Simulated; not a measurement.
# How RbScS2 absorbs and reflects light, part 2 of 2

Aim: the dielectric function of RbScS2, and the optical constants that follow from it.

DFT, PBE, plane-wave PAW, default files, scalar-relativistic, independent-particle optical response without local fields.

So far. Step 2 (Ground state and bands): There is a gap, 1.73 eV on the path, so no carriers' term is needed. The cell is left with a pressure of 1.4 GPa and forces up to 0.02 eV/Å, as it stands unrelaxed at this level.

## Step 3: Spectrum (continued)

The loss function −Im 1/ε at q → 0 has structure finer than the step of the table below, so its rows give means over 1 eV, whole bins alone (the curve runs from 0 to 14 eV). Peaks (eV: height): E ∥ x or y 6.6: 0.450, 8.1: 0.419, 13.5: 0.824.

The loss function −Im 1/ε at q → 0 by energy loss; means over each step:

```csv
energy loss (eV),E ∥ x or y,E ∥ z
1,0,0
2,4.5e-4,1.6e-4
3,0.0776,0.0491
4,0.0830,0.0614
5,0.122,0.111
6,0.188,0.166
7,0.287,0.146
8,0.299,0.170
9,0.308,0.322
10,0.377,0.367
11,0.438,0.427
12,0.493,0.508
13,0.611,0.712
```

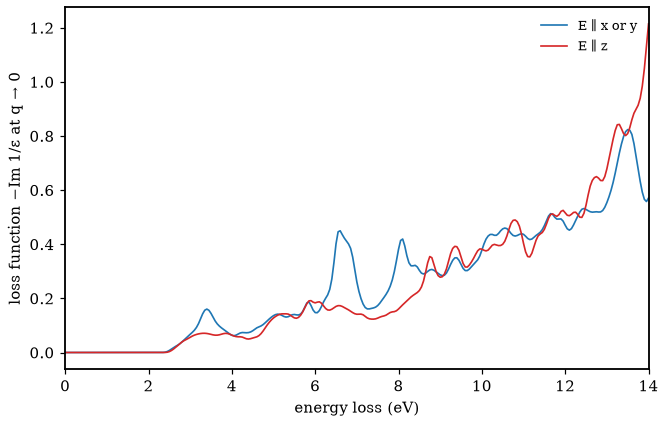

Loss function −Im 1/ε at q → 0 against energy loss.

Values under 1 per cm are given as 1. Table of absorption coefficient by photon energy:

```csv
photon energy (eV),E ∥ x or y (1/cm),E ∥ z (1/cm)
0.00,1,1
1.00,1,1
2.00,1,1
3.00,5.4e5,2.3e5
4.00,2.9e5,2.6e5
5.00,8.1e5,7.8e5
6.00,1.1e6,7.2e5
7.00,4.8e5,8.1e5
8.00,9.6e5,1.5e6
9.00,1.0e6,1.3e6
10.00,1.2e6,1.2e6
11.00,1.1e6,1.1e6
12.00,1.1e6,1.2e6
13.00,1.3e6,1.3e6
14.00,1.1e6,9.2e5
```

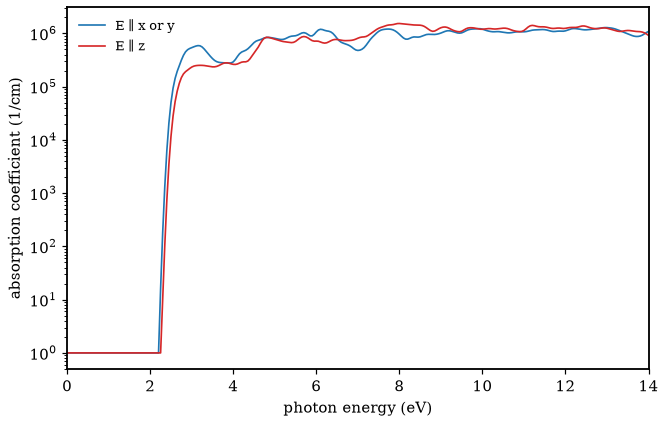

Absorption coefficient against photon energy.

The refractive index n and extinction k by photon energy:

```csv
photon energy (eV),"n, E ∥ x or y","k, E ∥ x or y","n, E ∥ z","k, E ∥ z"
0,2.58,0,2.41,0
2,2.96,0,2.63,0
4,2.70,0.721,2.62,0.647
6,1.92,1.76,1.88,1.18
8,1.10,1.19,1.60,1.89
10,1.11,1.19,1.10,1.18
12,1.11,0.920,0.936,1.03
14,1.04,0.768,0.636,0.647
```

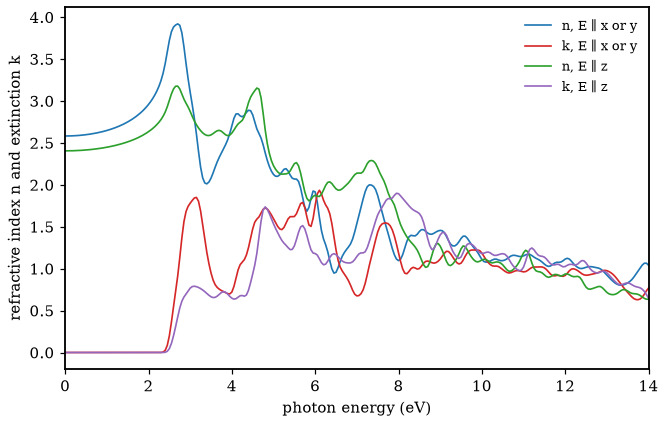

Refractive index n and extinction k, plotted against photon energy.

Optical constants at common wavelengths, from n + ik = √ε:

```csv
wavelength (nm),n xy,k xy,R (%) xy,1/α xy,n z,k z,R (%) z,1/α z
1550,2.62,0.000,20.1,over 1 mm,2.43,0.000,17.4,over 1 mm
1064,2.67,0.000,20.8,over 1 mm,2.47,0.000,17.9,over 1 mm
800,2.76,0.000,22.0,over 1 mm,2.52,0.000,18.7,over 1 mm
633,2.93,0.000,24.2,over 1 mm,2.62,0.000,20.0,over 1 mm
532,3.30,0.004,28.6,12 µm,2.80,0.000,22.5,150 µm
405,2.92,1.820,37.5,18 nm,2.80,0.787,25.7,41 nm
308,2.75,0.755,24.8,32 nm,2.64,0.642,22.6,38 nm
```

Rows near the edge hang on the gap, which this functional as a rule makes too small, and phonon-assisted absorption is left out.

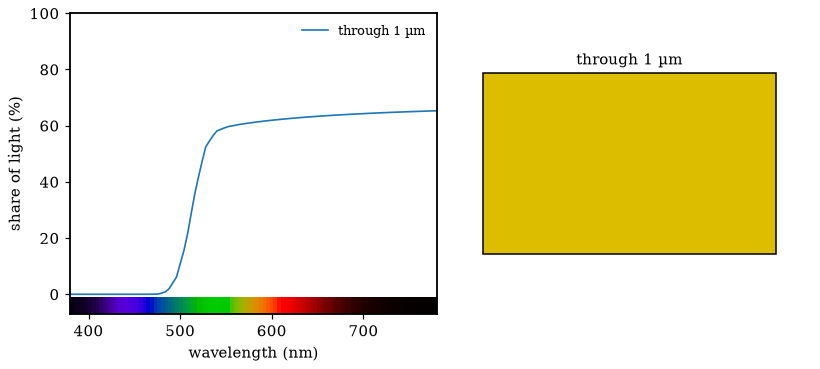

Light through 1 µm across the visible range, with the colour that it makes of daylight (sRGB).

Through 1 µm of it, D65 light comes out yellow (x = 0.470, y = 0.514; 52 % transmitted). A larger true gap would move the edge to shorter wavelengths and change the colour.

At 1064 nm the birefringence n(z) − n(x) is -0.209: the crystal is uniaxial negative at this level.

The f-sum over the summed bands holds 25.0 of the cell's 32 electrons outside the frozen cores, 12 of which lie in bands more than 12 eV below the Fermi level, whose transitions come at higher energies. Up to 14 eV the strength has a mean oscillator energy of 6.0 eV, well above the main peak, so higher transitions carry much of it.

## Step 4: Summary of results

```json
{"gap on the path": "1.73 eV", "least direct gap on the path": "2.48 eV", "electronic dielectric constant ε∞, mean over x, y and z (by symmetry where fewer were run) (independent particles)": "6.37", "absorption onset, first axis (α over 10⁴ cm⁻¹, or the direct gap if that lies higher)": "2.48 eV", "main peak of Im epsilon, first axis": "2.90 eV", "photocurrent from vertical transitions in a film 500 nm thick on a perfect mirror (two passes), AM1.5G, no front reflection, all carriers collected": "6.41 mA/cm²"}
```

At this level (PBE, independent particles) RbScS2 has a mean ε∞ = 6.37 and n = 2.62 at 1550 nm (E ∥ x); absorption sets in near 2.5 eV, and Im ε peaks at 2.9 eV (E ∥ x). The gap is indirect (1.73 eV), so absorption without phonons can begin only at the direct gap of 2.48 eV. Lines 0.1 eV wide carry a tail of absorption under the direct gap, past the threshold already at 2.41 eV. Absorption passes 10⁴ cm⁻¹ from the direct gap on, 2.48 eV, inside the visible range. Distinct maxima of Im ε, read by a parabola through the highest points, lie at 2.90 eV (12), 4.56 eV (8.6), 5.62 eV (7.0) and 6.03 eV (6.8) for E ∥ x or y. The f-sum over the summed bands holds 25.0 of the cell's 32 electrons outside the frozen cores, 12 of which lie in bands more than 12 eV below the Fermi level, whose transitions come at higher energies. Up to 14 eV the strength has a mean oscillator energy of 6.0 eV, well above the main peak, so higher transitions carry much of it. Through 1 µm of it, D65 light comes out yellow (x = 0.470, y = 0.514; 52 % transmitted). A larger true gap would move the edge to shorter wavelengths and change the colour. At 1064 nm the birefringence n(z) − n(x) is -0.209: the crystal is uniaxial negative at this level. Excitons and phonon-assisted transitions are missing, and so are local fields; PBE gaps are as a rule too small, which pulls the onset down and ε∞ up. In the base run ε includes the program's bounded estimate of what the bands above those summed add.

What the underlying runs cost (PBE, RbScS2, 4 atoms, k-mesh 7×7×7, cutoff 420 eV), all on 4 threads of Intel Xeon at 2.50GHz (Skylake/Cascade Lake), shared host:

| run | dense mesh | wall time |
| --- | --- | --- |
| SCF and bands | – | 4.5 s |
| SCF and optical response | 8×8×8 | 73 s |

[Logs are printed without paths, hosts, clocks, repeated set-up lines and the standing remarks that a program may print on its own settings, such as how far it seeks lower states.]

[Hosts, paths, dates, database ids (printed as entryN), source tags and the programs' standing remarks are cut or masked in the printed files.]
